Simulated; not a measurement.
# Kohn anomalies in ScAg (Pm-3m), part 2 of 2

Does ScAg (Pm-3m) have a Kohn anomaly or a soft branch that a wide smearing hides?

DFT PBEsol, scalar-relativistic, plane waves, PAW; PAW set soft_1.

So far. Step 2 (Relaxing cell and atoms): The largest force is now zero by symmetry and the largest stress component 0.0022 GPa, small enough for phonons. Step 4 (Phonons along a line: Fermi–Dirac smearing of 0.25 eV): Against step 3 (now smearing width 0.25 eV), the free energy moves by -79.6 meV an atom. The relaxed cell has a = 3.380 Å (conventional setting).

## 5. Wavevectors along a line: Fermi–Dirac smearing of 0.04 eV (continued)

Each wavevector solved by linear response. The frequency by |q| along the line:

| \|q\| along the line (Å⁻¹) | mode 1 (cm⁻¹) | mode 2 (cm⁻¹) | mode 3 (cm⁻¹) | mode 4 = mode 5 (cm⁻¹) | mode 6 (cm⁻¹) |
| --- | --- | --- | --- | --- | --- |
| 0.000 | 0 | 0 | 0 | 168 | 168 |
| 0.116 | 16.8 | 16.8 | 25.9 | 168 | 170 |
| 0.348 | 49.4 | 49.4 | 67.9 | 164 | 183 |
| 0.581 | 75.0 | 75.0 | 86.5 | 158 | 204 |
| 0.813 | 87.4 | 90.0 | 90.0 | 150 | 219 |

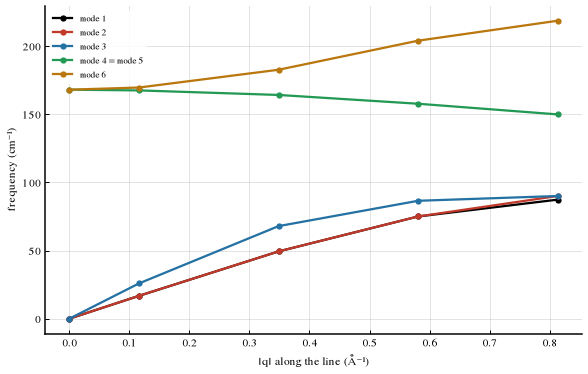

Frequency against |q| along the line.

Against step 3 (now smearing width 0.04 eV), the free energy moves by +11.3 meV an atom.

## 6. Wavevectors along a line: Methfessel–Paxton smearing of 0.2 eV

The smearing blurs the Fermi surface that screens the phonons; a Methfessel–Paxton width blurs it less than a thermal one.

input.yaml reads:

```yaml
crystal:
  lattice:
    - [3.3803412408, 0.0, 0.0]
    - [0.0, 3.3803412408, 0.0]
    - [0.0, 0.0, 3.3803412408]
  atoms:
    - { symbol: Sc, position: [0.5, 0.5, 0.5] }
    - { symbol: Ag, position: [0.0, 0.0, 0.0] }
kpoints:
  mp_grid: { grid: [16, 16, 16] }
hamiltonian:
  xc: pbesol
  pseudopotentials: { kind: paw, paw: { folder: soft_1 }, xc_functional: pbe }
scf:
  occupations: { method: methfessel_paxton, width: 0.2 }
output:
  eigenvalues: true
phonons:
  method: dfpt
  qpoints:
    - [0, 0, 0]
    - [0.0, 0.0625, 0.0]
    - [0.0, 0.1875, 0.0]
    - [0.0, 0.3125, 0.0]
    - [0.0, 0.4375, 0.0]
```

The run is started by

```sh
> dft run input.yaml --threads 4 --pin off --max-ram 12288MiB --backend cpu --events-out ev --progress --plain --runs-dir out
```

Numbers of over 12 decimals in the logs are rounded to 6 here.

The log of the run:

```text
[...]
Crystal: 2 atoms, lattice volume = 38.626 Å³
Basis set: ecut = 420 eV, 739 PW (Γ), exchange–correlation on 48×48×48 points (8 copies of the dense FFT grid, shifted against one another)
Bands: 19, of which v1, the nominal top of the filled ones, is band 15 counted from 1 (14 counted from 0)
Symmetry: 48 space group operations
k-points: 165 of 4096
[...]
SCF iter   1: F=—  HF=-9637.419152 eV  |F-HF|=—  |Δ(HF+E_count)|=         —  Δρ=2.03e-1  dr2=2.31e1  ethr=3.10e-3  ⟨swp⟩=3.6  Hψ=11298  notcnv=0
[...]
SCF iter  11: F=-9634.288851 eV  HF=-9634.288851 eV  |F-HF|=1.82e-12  |Δ(HF+E_count)|=  9.09e-12  S|Δr|=    0.00e0  Δρ=3.38e-9  dr2=4.54e-15  ethr=1.00e-12  ⟨swp⟩=5.0  Hψ=11713  notcnv=0
SCF 1 converged in 11 iterations: F = -9634.288851 eV  dr2 = 4.54e-15
[...]
SCF converged after 11 iterations
Stability not checked: this state was not tested for a lower state beside it, because cold or Methfessel-Paxton smearing, or corrected tetrahedra, fill the levels in a way that the test cannot read (fill_not_monotonic; see scf.lower_state_search)
Free energy (F): -9634.288851 eV
[...]
Internal energy: -9634.293572 eV  (E = F + TS)
E sigma→0 (E₀):  -9634.290031 eV
Entropy (-TS):   0.004721 eV (2.360 meV/atom)
Fermi energy:    13.895725 eV
[...]
--- Band table (eV; the first three rows and the last of 165) ---
  k-point 0: bands = [... 11 lower, 9.1361, 9.1361, 9.1361, 14.4341, 14.4341, 16.6521, 16.6521, 16.6521]
  k-point 1: bands = [... 11 lower, 9.1272, 9.1272, 9.1409, 14.4159, 14.4339, 16.5480, 16.5480, 16.6424]
  k-point 2: bands = [... 11 lower, 9.1018, 9.1018, 9.1545, 14.3635, 14.4150, 16.2882, 16.2882, 16.6147]
  k-point 164: bands = [... 11 lower, 9.7199, 9.7199, 12.5735, 12.5735, 12.5735, 17.1904, 17.1904, 17.6567]
[...]
ASR residual: 1.294e-5 → 0.000e0 eV/Å²; symmetrization residual: 7.604e-7 eV/Å²
  ASR residual per site (eV/Å²): 3.42e-7 1.29e-5
  Γ frequencies (cm⁻¹): 0.00 0.00 0.00 168.08 168.08 168.08
[...]
--- Phonons (arbitrary-q DFPT): 5 explicit q-points ---
[...]
```

It took 3.9 min on 4 threads of Arm Neoverse V2, shared host; peak memory 2.4 GiB.

Each wavevector solved by linear response. The frequency by |q| along the line:

| \|q\| along the line (Å⁻¹) | mode 1 (cm⁻¹) | mode 2 (cm⁻¹) | mode 3 (cm⁻¹) | mode 4 = mode 5 (cm⁻¹) | mode 6 (cm⁻¹) |
| --- | --- | --- | --- | --- | --- |
| 0.000 | 0 | 0 | 0 | 168 | 168 |
| 0.116 | 16.9 | 16.9 | 26.0 | 168 | 170 |
| 0.348 | 49.6 | 49.6 | 68.2 | 164 | 183 |
| 0.581 | 74.9 | 74.9 | 87.1 | 158 | 206 |
| 0.813 | 88.1 | 90.0 | 90.0 | 150 | 220 |

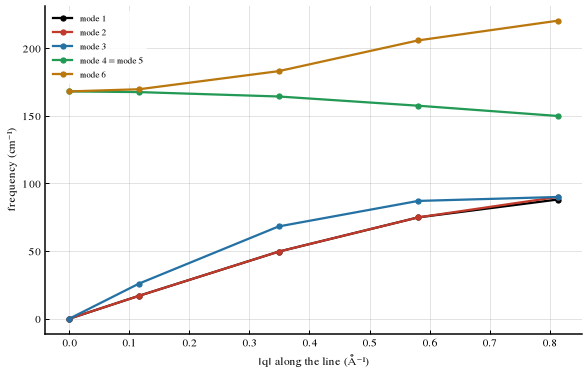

Frequency against |q| along the line.

Against step 3 (now occupations Methfessel-Paxton and smearing width 0.2 eV), the free energy moves by +13.8 meV an atom.

## 7. The lowest branch at each setting

Lowest frequency against |q| along the line:

| \|q\| along the line (Å⁻¹) | fermi dirac 0.1 eV, k 16x16x16 (cm⁻¹) | fermi dirac 0.25 eV, k 16x16x16 (cm⁻¹) | fermi dirac 0.04 eV, k 16x16x16 (cm⁻¹) | methfessel paxton 0.2 eV, k 16x16x16 (cm⁻¹) |
| --- | --- | --- | --- | --- |
| 0.000 | 0 | 0 | 0 | 0 |
| 0.116 | 16.8 | 16.8 | 16.8 | 16.9 |
| 0.348 | 49.0 | 49.0 | 49.4 | 49.6 |
| 0.581 | 74.8 | 75.5 | 75.0 | 74.9 |
| 0.813 | 86.9 | 86.7 | 87.4 | 88.1 |

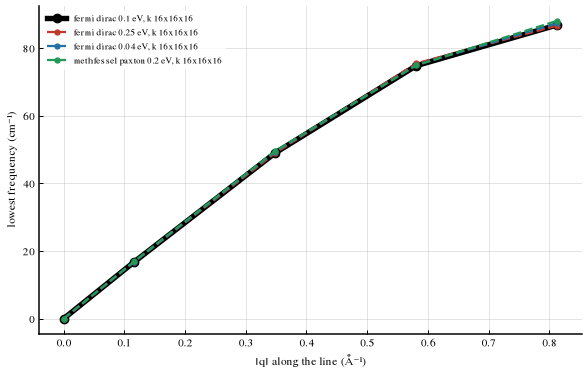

Lowest frequency against |q| along the line.

## 8. Outcome

- phonon run of the rows without a label of their own: PBEsol, k 16×16×16
- lowest branch at the last solved point, Fermi–Dirac 0.1 eV: 86.9 cm⁻¹ at |q| = 0.813 Å⁻¹
- lowest branch at the last solved point, Fermi–Dirac 0.25 eV: 86.7 cm⁻¹ at |q| = 0.813 Å⁻¹
- lowest branch at the last solved point, Fermi–Dirac 0.04 eV: 87.4 cm⁻¹ at |q| = 0.813 Å⁻¹
- lowest branch at the last solved point, Methfessel–Paxton 0.2 eV: 88.1 cm⁻¹ at |q| = 0.813 Å⁻¹

**Reading.** No branch softens by more than 4 % of the top frequency as the smearing narrows, so no anomaly that hangs on the smearing shows at these points. The line holds 5 wavevectors, so a narrow dip between them would be missed. Between Fermi–Dirac 0.25 eV and Fermi–Dirac 0.04 eV the largest change, with modes counted by rank of frequency, is in mode 4 at |q| = 0.813 Å⁻¹, from 154 to 150 cm⁻¹. Where branches cross, a count by rank can hide a softening. At the narrowest width the k mesh may not resolve the Fermi surface, so part of the change can be mesh noise. The PAW files were made for PBE; under other functionals the run regenerates their frozen core.

[Logs are printed without paths, hosts, clocks, repeated set-up lines and the standing remarks that a program may print on its own settings, such as how far it seeks lower states.]

[Hosts, paths, dates, database ids (printed as entryN), source tags and the programs' standing remarks are cut or masked in the printed files.]
